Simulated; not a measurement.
# CdGa2Se4 (I-4): spin-orbit coupling beyond the local functionals

Aim: the spin-orbit change of the gap of CdGa2Se4 (I-4).

Program: an electronic-structure code. Level of theory: density functionals with and without spin-orbit coupling, plane waves, PAW. Results are calculated unless marked as measured.

**1. The starting structure**

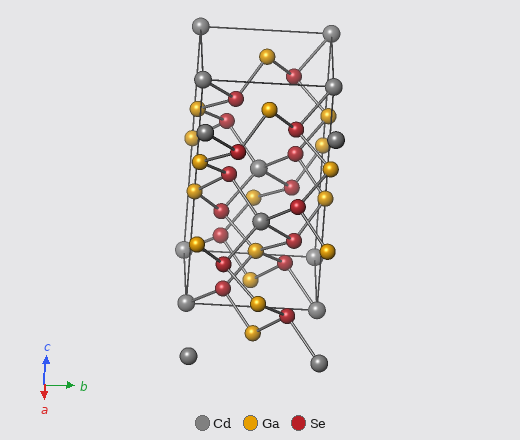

The cell as given, slightly off an axis (cadmium grey, gallium orange, selenium red). 2×1×1 cells are drawn. This picture shows the conventional cell, with its axes. Bonds to atoms that aren't drawn are left out. Some periodic images of atoms are drawn too.

Geometry: measured cell, ions relaxed with LDA. The runs that relaxed it are not among those shown.

**2. HSE06, 4×4×4 mesh**

This step: DFT, HSE06, plane waves, PAW; PAW set soft_1.

File input.yaml:

```yaml
crystal:
  lattice:
    - [-2.8715, 2.8715, 5.365]
    - [2.8715, -2.8715, 5.365]
    - [2.8715, 2.8715, -5.365]
  atoms:
    - { symbol: Cd, position: [0.0, 0.0, 0.0] }
    - { symbol: Ga, position: [0.75, 0.25, 0.5] }
    - { symbol: Ga, position: [0.5, 0.5, 0.0] }
    - { symbol: Se, position: [0.3968223947, 0.4127217185, 0.5321185267] }
    - { symbol: Se, position: [0.5872782815, 0.1193968083, -0.0158993237] }
    - { symbol: Se, position: [0.8806031917, 0.864703868, 0.4678814733] }
    - { symbol: Se, position: [0.135296132, 0.6031776053, 1.0158993237] }
kpoints:
  mp_grid: { grid: [4, 4, 4] }
  band_path:
    path:
      - [0.0, 0.0, 0.0]
      - [0.0, 0.0, 0.5]
      - [0.25, 0.25, 0.25]
      - [0.0, 0.5, 0.0]
      - [0.5, 0.5, -0.5]
      - [0.32161734, 0.67838266, -0.32161734]
      - [-0.32161734, 0.32161734, 0.32161734]
      - [-0.14323468, 0.14323468, 0.5]
    npoints: 1
hamiltonian:
  xc: hse06
  pseudopotentials: { kind: paw, paw: { folder: soft_1 } }
scf:
  occupations: { method: fixed }
  n_extra_bands: 6
output:
  eigenvalues: true
```

Launch:

```bash
> dft run input.yaml --threads 2 --pin off --max-ram 92160MiB --backend cuda --events-out ev --progress --plain --runs-dir out --devices 1 --max-vram 13GiB
```

Numbers of over 12 decimals in the logs are rounded to 6 here.

The log of the run:

```text
scf.n_extra_bands = 6 over 55 filled bands (N_el = 110.0): the run solves 61 bands
GPUs: using 1 of 1 available (devices: 1).
Engine: dft, x86_64-unknown-linux-gnu
Pseudopotentials: kind: paw
Pseudopotential: Cd, paw, valence charge 20, recommended cutoff 420 eV (normal), soft_1/Cd.paw
Pseudopotential: Ga, paw, valence charge 13, recommended cutoff 420 eV (normal), soft_1/Ga.paw
Pseudopotential: Se, paw, valence charge 16, recommended cutoff 420 eV (normal), soft_1/Se.paw
Functional definition: HSE06
  parameter a = 0.25
  parameter omega = 0.11/bohr
  exchange = pbe_x - a*pbe_x_sr(omega) + a*exact_x_sr(omega)
  correlation = pbe_c
davidson cushion auto → on  (no smearing: the cushion is to keep the highest requested band from converging to the state above it; pin scf.eigensolver.cushion to override)
device memory: the entry about to start is reckoned to put 2.9 GiB on a device that reports 52.3 GiB free (of which the cap on the GPU budget leaves the run 13.0 GiB)
GPU FFT provider: cuFFT
GPU libraries: cuBLAS 13.8.2, cuFFT 12.4.0, cuSOLVER 12.3.4
Crystal: 7 atoms, lattice volume = 176.949 Å³
Basis set: ecut = 420 eV, 3457 PW (Γ)
Bands: 61, of which v1, the nominal top of the filled ones, is band 55 counted from 1 (54 counted from 0)
Symmetry: 4 space group operations
Space group: I-4 (ITA 82), of the structure as read, at distance tolerance 5.6e-5 Å
k-points: 14 of 64 (time reversal used)
Non-local potential: Cd, projectors of the file, l = 0: 3, l = 1: 2, l = 2: 2, l = 3: 1
Non-local potential: Ga, projectors of the file, l = 0: 2, l = 1: 2, l = 2: 3, l = 3: 1
Non-local potential: Se, projectors of the file, l = 0: 2, l = 1: 2, l = 2: 3, l = 3: 1
PAW form: soft (Blöchl's): semilocal exchange-correlation on the pseudo side does not see the compensation charge
PAW frozen core: Cd, regenerated for the run's functional, and the local potential with it (the file was generated under x = pbe(κ = 0.804, μ = 0.219515), c = pbe(β = 0.066725))
PAW frozen core: Ga, regenerated for the run's functional, and the local potential with it (the file was generated under x = pbe(κ = 0.804, μ = 0.219515), c = pbe(β = 0.066725))
PAW frozen core: Se, regenerated for the run's functional, and the local potential with it (the file was generated under x = pbe(κ = 0.804, μ = 0.219515), c = pbe(β = 0.066725))
PAW one-centre angular grid: Cd, 590 points (default); XC on 64 Gauss nodes
PAW one-centre angular grid: Ga, 590 points (default); XC on 64 Gauss nodes
PAW one-centre angular grid: Se, 590 points (default); XC on 64 Gauss nodes
Initial density: superposition of atomic densities (chi_scale 0.1, normalization cell, long waves kept (reshape's long-wave potential 0.03 eV rms))
Initial wavefunctions: pseudopotential atomic-orbital guess
[...]
Frozen-core exchange: fock
SCF iter   1: F=—  HF=-37712.295937 eV  |F-HF|=—  |Δ(HF+E_count)|=         —  Δρ=6.00e-5  dr2=5.29e-6  ethr=1.25e-6  ⟨swp⟩=3.4  Hψ=1973  notcnv=0
preconditioner: auto → none  [insulator: Δε(μ)=2.459 eV  Ē_g=14.661 eV  n_scr=60 (ndim 8)  ℏωp=22.0 eV  f_vac=0.117]
SCF iter   2: F=—  HF=-37712.295946 eV  |F-HF|=—  |Δ(HF+E_count)|=   8.57e-6  Δρ=3.75e-5  dr2=1.56e-6  ethr=4.26e-9  ⟨swp⟩=4.4  Hψ=3524  notcnv=0  defer=1
SCF iter   3: F=—  HF=-37712.295945 eV  |F-HF|=—  |Δ(HF+E_count)|=   5.54e-7  Δρ=1.57e-5  dr2=1.94e-7  ethr=1.17e-9  ⟨swp⟩=4.0  Hψ=2159  notcnv=0
SCF iter   4: F=-37712.295945 eV  HF=-37712.295945 eV  |F-HF|=1.70e-8  |Δ(HF+E_count)|=   1.65e-8  Δρ=3.62e-6  dr2=5.21e-8  ethr=1.49e-10  ⟨swp⟩=3.1  Hψ=2239  notcnv=0
SCF 3 converged in 4 iterations: F = -37712.295945 eV  dr2 = 5.21e-8
[...]
hybrid outer 2: dexx = +3.868e-6 eV, tail = 2.73e-7 eV, Δε = 3.09e-3 eV (about 1.47e-4 eV left of the loop's levels)
device memory: the entry about to start is reckoned to put 1.4 GiB on a device that reports 45.1 GiB free (of which the cap on the GPU budget leaves the run 13.0 GiB)
NSCF: frozen V_eff on 8 k-points
hybrid SCF converged: 2 outer / 11 inner (+6 warm-up), last move |dexx| = 3.87e-6 eV, tail = 2.73e-7 eV
Stability not checked: this state was not tested for a lower state beside it, because the functional holds exact exchange (a hybrid, or Hartree-Fock), whose exchange loop this test does not read (fock_operator; see scf.lower_state_search)
Free energy (F): -37712.295945 eV
Frozen-core exchange: fock
Harris-Foulkes:  -37712.295945 eV  (|F-HF|=1.70e-8)
Internal energy: -37712.295945 eV  (E = F + TS)
E sigma→0 (E₀):  -37712.295945 eV
Fermi energy:    6.178441 eV
--- Per-component energies (eV) ---
  E_band       = -2545.803610
  E_kinetic    = 1104.051216
  E_local      = -18054.942176  (includes V_loc(G=0)·N_el)
  E_nonlocal   = -1485.775770
  E_hartree    = 9511.936052
  E_xc         = -502.341536
  E_vxc        = -535.447620  (∫ρ·V_xc dr)
  E_exx        = -457.891093  (= α·E_x^exact, valence–valence)
  E_paw        = -16277.405073  (= ΣΔE_a)
  E_vpaw       = -1681.766656  (= ΣTr[D̂ρ^β])
  E_aug_tail   = -0.001591  (compensation charges beyond the density's cutoff)
  E_ewald      = -11545.264579
  E_core_change = -4.661394  (= ΣΔE_core)
  E_smearing   = -0.000000  (= −TS)
  E_closure    = -0.000000  (closes the sum)
  Σ components = -37712.295945   (vs F -37712.295945, Δ=0.00e0)
--- Band table (eV; the first three rows and the last of 14) ---
  k-point 0: bands = [... 51 lower, 4.2645, 6.0568, 6.1784, 6.1784, 8.6382, 10.0496, 10.1331, 12.3438, ... 2 higher]
  k-point 1: bands = [... 51 lower, 4.7428, 5.0777, 5.4752, 5.9900, 10.0899, 10.2395, 11.0993, 11.7420, ... 2 higher]
  k-point 2: bands = [... 51 lower, 5.2205, 5.4087, 5.6969, 5.7769, 9.3212, 9.6354, 11.0628, 11.8654, ... 2 higher]
  k-point 13: bands = [... 51 lower, 4.7714, 4.7714, 5.2458, 5.2458, 9.6951, 9.8744, 10.0461, 10.0461, ... 2 higher]
```

It took 54 s on 1 × NVIDIA H100 80GB HBM3 (shared by 6 runs) with 2 threads of AMD EPYC 7R13 (Zen 3), shared host; peak memory 1.6 GiB.

Reading the cycles: dr2 is the Hartree energy of the density residual (eV), the measure of convergence; HF is the Harris–Foulkes estimate of the energy, which meets the free energy F at convergence.

This step gave:

- gap: 2.460 eV
- valence top at: Γ
- conduction bottom at: Γ
- least direct gap: 2.460 eV
- exact-exchange fraction: 0.25

The gap is direct, at Γ.

**3. HSE06+SOC, 4×4×4 mesh**

The many-body steps leave out spin-orbit coupling, so its effect is taken from a two-component run, with twice the bands.

This step: DFT, HSE06 with spin-orbit coupling, plane waves, PAW; PAW set soft_1.

Changes to input.yaml since step 2:

```diff
@@ -28,7 +28,14 @@
   xc: hse06
-  pseudopotentials: { kind: paw, paw: { folder: soft_1 } }
+  pseudopotentials: { kind: paw_fr, paw: { folder: soft_1 } }
 scf:
   occupations: { method: fixed }
-  n_extra_bands: 6
+  n_extra_bands: 12
+magnetization:
+  noncollinear: true
+  spin_orbit: true
 output:
   eigenvalues: true
+  write_density: true
+  write_potential: true
+  elf: true
+  volumetric_format: npy
```

The log of the run:

```text
[...]
GPUs: using 1 of 1 available (devices: 1).
[...]
non-collinear run that drives no moment, with spin-orbit: no starting moment large enough to seed its density (crystal.atoms[].spin), no starting occupations that ask for one, no magnetisation constraint and no magnetic field, so the semilocal B_xc is pinned to zero
[...]
GPU FFT provider: cuFFT
GPU libraries: cuBLAS 13.8.2, cuFFT 12.4.0, cuSOLVER 12.3.4
Crystal: 7 atoms, lattice volume = 176.949 Å³
Basis set: ecut = 420 eV, 3457 PW (Γ)
Bands: 122, of which v1, the nominal top of the filled ones, is band 110 counted from 1 (109 counted from 0)
Symmetry: 4 space group operations + 4 with time reversal
[...]
k-points: 14 of 64 (time reversal used)
Projection manifold: j_resolved (fully-relativistic pseudo-atomic orbitals)
[...]
GPU buffer pool allocated for 91125 grid points (all kernels)
[...]
SCF iter   1: F=—  HF=-37706.447831 eV  |F-HF|=—  |Δ(HF+E_count)|=         —  Δρ=5.66e-2  dr2=5.23e0  dr2_m=0.00e0 (ungated)  ethr=1.00e-1  |M|=0.00e0 ∫|m|=0.00e0 μB  |m|>n=0.0e0 m-floor=0.0e0 τ_xc=0.0e0  β_m=0.30  ⟨swp⟩=4.7  Hψ=6042  notcnv=0
[...]
SCF iter   6: F=-37704.719844 eV  HF=-37704.719880 eV  |F-HF|=3.58e-5  |Δ(HF+E_count)|=   2.19e-4  Δρ=2.38e-4  dr2=1.01e-4  dr2_m=0.00e0 (ungated)  ethr=3.01e-7  |M|=0.00e0 ∫|m|=0.00e0 μB  |m|>n=0.0e0 m-floor=0.0e0 τ_xc=0.0e0  ⟨swp⟩=4.0  Hψ=5252  notcnv=0
SCF 1 stopped early in 6 iterations: F = -37704.719844 eV  dr2 = 1.01e-4
[...]
GPU FFT provider: cuFFT
GPU libraries: cuBLAS 13.8.2, cuFFT 12.4.0, cuSOLVER 12.3.4
Projection manifold: j_resolved (fully-relativistic pseudo-atomic orbitals)
[...]
GPU buffer pool allocated for 91125 grid points (all kernels)
[...]
Frozen-core exchange: fock
SCF iter   1: F=—  HF=-37706.988032 eV  |F-HF|=—  |Δ(HF+E_count)|=         —  Δρ=1.06e-2  dr2=9.25e-2  dr2_m=0.00e0 (ungated)  ethr=9.20e-7  |M|=0.00e0 ∫|m|=0.00e0 μB  |m|>n=0.0e0 m-floor=0.0e0 τ_xc=0.0e0  β_m=0.30  ⟨swp⟩=8.4  Hψ=8648  notcnv=0
[...]
SCF iter   7: F=-37706.971710 eV  HF=-37706.971710 eV  |F-HF|=8.00e-8  |Δ(HF+E_count)|=   1.27e-5  Δρ=1.98e-5  dr2=2.60e-6  dr2_m=0.00e0 (ungated)  ethr=1.07e-8  |M|=0.00e0 ∫|m|=0.00e0 μB  |m|>n=0.0e0 m-floor=0.0e0 τ_xc=0.0e0  ⟨swp⟩=3.0  Hψ=4904  notcnv=0
SCF 2 stopped early in 7 iterations: F = -37706.971710 eV  dr2 = 2.60e-6
hybrid outer 1: dexx = +3.781e-2 eV, tail = 2.68e-4 eV
GPU FFT provider: cuFFT
GPU libraries: cuBLAS 13.8.2, cuFFT 12.4.0, cuSOLVER 12.3.4
Projection manifold: j_resolved (fully-relativistic pseudo-atomic orbitals)
GPU buffer pool allocated for 91125 grid points (all kernels)
[...]
Frozen-core exchange: fock
SCF iter   1: F=—  HF=-37706.971866 eV  |F-HF|=—  |Δ(HF+E_count)|=         —  Δρ=5.71e-5  dr2=4.74e-6  dr2_m=0.00e0 (ungated)  ethr=1.22e-6  |M|=0.00e0 ∫|m|=0.00e0 μB  |m|>n=0.0e0 m-floor=0.0e0 τ_xc=0.0e0  β_m=0.30  ⟨swp⟩=3.1  Hψ=3938  notcnv=0
[...]
SCF iter   4: F=-37706.971872 eV  HF=-37706.971873 eV  |F-HF|=5.09e-8  |Δ(HF+E_count)|=   1.75e-7  Δρ=4.15e-6  dr2=5.41e-8  dr2_m=0.00e0 (ungated)  ethr=2.90e-11  |M|=0.00e0 ∫|m|=0.00e0 μB  |m|>n=0.0e0 m-floor=0.0e0 τ_xc=0.0e0  ⟨swp⟩=3.0  Hψ=9040  notcnv=0
SCF 3 converged in 4 iterations: F = -37706.971872 eV  dr2 = 5.41e-8
[...]
NSCF: frozen V_eff on 8 k-points
[...]
Magnetization: |M| = 0.0000 μB,  M = (+0.0000, +0.0000, +0.0000) μB
Absolute magnetization: 0.0000 μB (∫|m|)
  site 0: m = (+0.0000, +0.0000, +0.0000) μB, |m| = 0.0000 μB  (R = 1.08 Å)
  site 1: m = (+0.0000, +0.0000, +0.0000) μB, |m| = 0.0000 μB  (R = 1.00 Å)
  site 2: m = (+0.0000, +0.0000, +0.0000) μB, |m| = 0.0000 μB  (R = 1.00 Å)
  site 3: m = (+0.0000, +0.0000, +0.0000) μB, |m| = 0.0000 μB  (R = 1.00 Å)
  site 4: m = (+0.0000, +0.0000, +0.0000) μB, |m| = 0.0000 μB  (R = 1.00 Å)
  site 5: m = (+0.0000, +0.0000, +0.0000) μB, |m| = 0.0000 μB  (R = 1.00 Å)
  site 6: m = (+0.0000, +0.0000, +0.0000) μB, |m| = 0.0000 μB  (R = 1.00 Å)
Free energy (F): -37706.971873 eV
Frozen-core exchange: fock
[...]
Internal energy: -37706.971873 eV  (E = F + TS)
E sigma→0 (E₀):  -37706.971873 eV
Fermi energy:    6.327566 eV
[...]
--- Band table (eV; the first three rows and the last of 14) ---
  k-point 0: bands = [... 106 lower, 6.2482, 6.2482, 6.3276, 6.3276, 8.6376, 8.6376, 10.0485, 10.0485, ... 8 higher]
  k-point 1: bands = [... 106 lower, 5.4391, 5.4984, 5.9946, 6.0325, 10.0584, 10.1147, 10.2185, 10.2572, ... 8 higher]
  k-point 2: bands = [... 106 lower, 5.7342, 5.7342, 5.7956, 5.7956, 9.3183, 9.3183, 9.6365, 9.6365, ... 8 higher]
  k-point 13: bands = [... 106 lower, 5.2544, 5.2544, 5.2707, 5.2707, 9.6955, 9.6955, 9.8707, 9.8707, ... 8 higher]
```

The job ended after 5.5 min (1 × NVIDIA H100 80GB HBM3 (shared by 6 runs) with 2 threads; peak memory 4 GiB; 9.9 min of CPU time).

This step gave:

| Quantity | Value |
| --- | --- |
| gap | 2.310 eV |
| valence top at | Γ |
| conduction bottom at | Γ |
| least direct gap | 2.310 eV |
| exact-exchange fraction | 0.25 |

The gap stands −0.15 eV against HSE06.

**4. Together**

Times are wall times on 1 × NVIDIA H100 80GB HBM3 (shared by 6 runs) with 2 threads of AMD EPYC 7R13 (Zen 3), shared host, good to a factor of about two.

| level | gap (eV) | with coupling (eV) | change (eV) | time | with coupling |
| --- | --- | --- | --- | --- | --- |
| HSE06 | 2.46 | 2.31 | −0.15 | 54 s | 5.5 min |

**5. Summary of results**

| Quantity | Value |
| --- | --- |
| HSE06 | 2.46 eV |
| HSE06+SOC | 2.31 eV |

In words: Spin-orbit coupling changes the gap by −0.15 eV and the least direct gap by −0.15 eV.

[Paths, hosts, dates, memory and timing lines, banners, echoed tables and standing remarks are left out of the program output.]

[Logs are printed without paths, hosts, clocks, repeated set-up lines and the standing remarks that a program may print on its own settings, such as how far it seeks lower states.]

[Runs of the session that timed out or met a known fault of the program may be left out.]

[Cells called generated may have been cut or substituted from an entry of the Crystallography Open Database or the Materials Project.]

[Hosts, paths, dates, database ids (printed as entryN), source tags and the programs' standing remarks are cut or masked in the printed files.]
